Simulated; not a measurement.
# Na₃CrCl₆: crystal structure

Na₃CrCl₆ in the trigonal space group P3̄1c, a = 6.801 Å and c = 11.933 Å. This is the relaxed structure, by PBEsol.

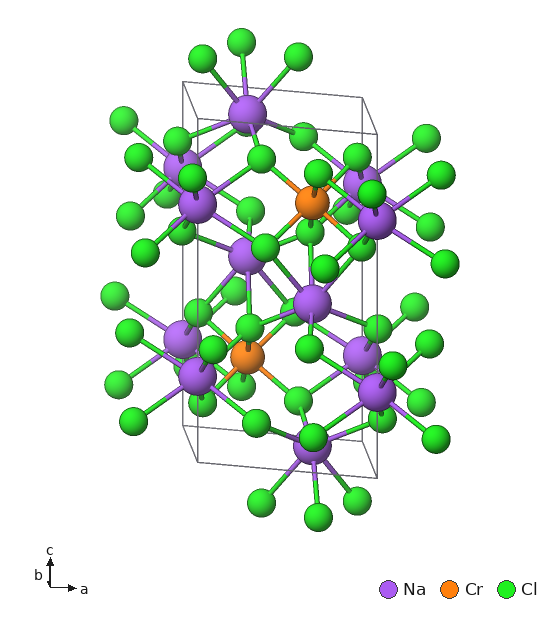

Thin lines mark the conventional cell. Atoms beyond the cell are drawn where they complete the neighbours of those inside.

Around each Na lie six Cl, 2.75–2.85 Å away. Around each Cr lie six Cl, at the corners of an octahedron, 2.34 Å away. No two CrCl₆ octahedra have an atom in common. Each Cl is bound to one Cr and three Na. Taken together, the bonds run through the whole crystal in three dimensions.

The conventional cell holds 2 formula units in 478.0 Å³, which makes a density of 2.32 g/cm³. The run says nothing on whether this crystal structure is the stable one.

Run time: 55 s on 4 threads of Intel Xeon Platinum 8488C (Sapphire Rapids), shared host (cell relaxation, PBEsol, spin-polarised, Na3CrCl6, 20 atoms, k-mesh 5×5×3, cutoff 420 eV).
